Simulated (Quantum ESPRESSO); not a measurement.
# ZnCdS₂: zone-centre modes as displacements

ZnCdS₂ (space group P3m1, No. 156), a = 3.885 Å and c = 6.461 Å. The arrows show how the atoms move in three of the vibrations at the zone centre; half a period later all arrows turn round. Modes computed with LDA in Quantum ESPRESSO (a plane-wave cutoff of 612 eV and 9 × 9 × 4 k-points), at the computed lattice constants.

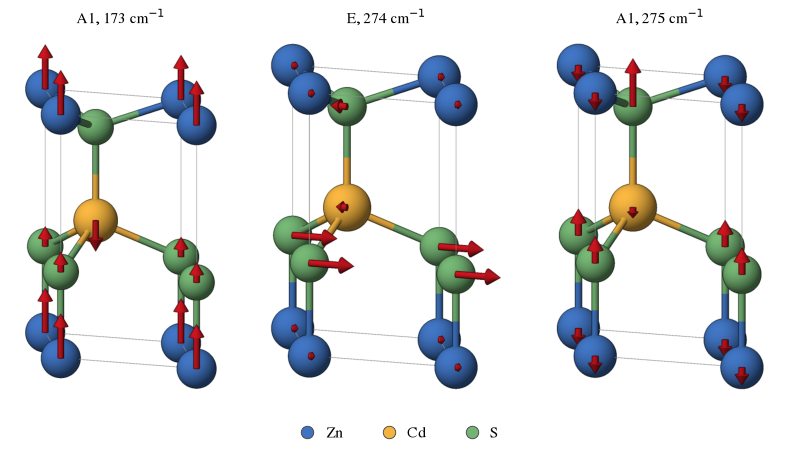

The A1 mode at 173 cm⁻¹: Zn has 52 % of the kinetic energy. The E mode at 274 cm⁻¹ is twofold, so the motion can also point elsewhere; in it S has 82 % of the kinetic energy. It absorbs infrared light. The A1 mode at 275 cm⁻¹: S has 74 % of the kinetic energy. For polar vibrations these are the transverse frequencies; the longitudinal partner, which the crystal's own electric field lifts, lies higher.

The run says nothing on whether this crystal structure is the stable one.

Wall times in the study that this comes from, which may hold more runs than are used here (LDA, ZnCdS2, 4 atoms, k-mesh 9×9×4, cutoff 45 Ry), on shared hosts:

| program | run | hardware | wall time |
| --- | --- | --- | --- |
| Quantum ESPRESSO's pw.x | SCF | 4 MPI ranks of Intel Xeon Platinum 8488C (Sapphire Rapids) | 21 s |
| Quantum ESPRESSO's ph.x | phonons by linear response | 4 MPI ranks of Intel Xeon Platinum 8488C (Sapphire Rapids) | 18 min |
| Quantum ESPRESSO's dynmat.x | zone-centre modes, IR and Raman | 1 thread of Intel Xeon Platinum 8488C (Sapphire Rapids) | 0.73 s |

Each time is that of one step. Some steps read the files of earlier runs, which need not all be listed here.

[This study's Quantum ESPRESSO runs used version 7.5.]
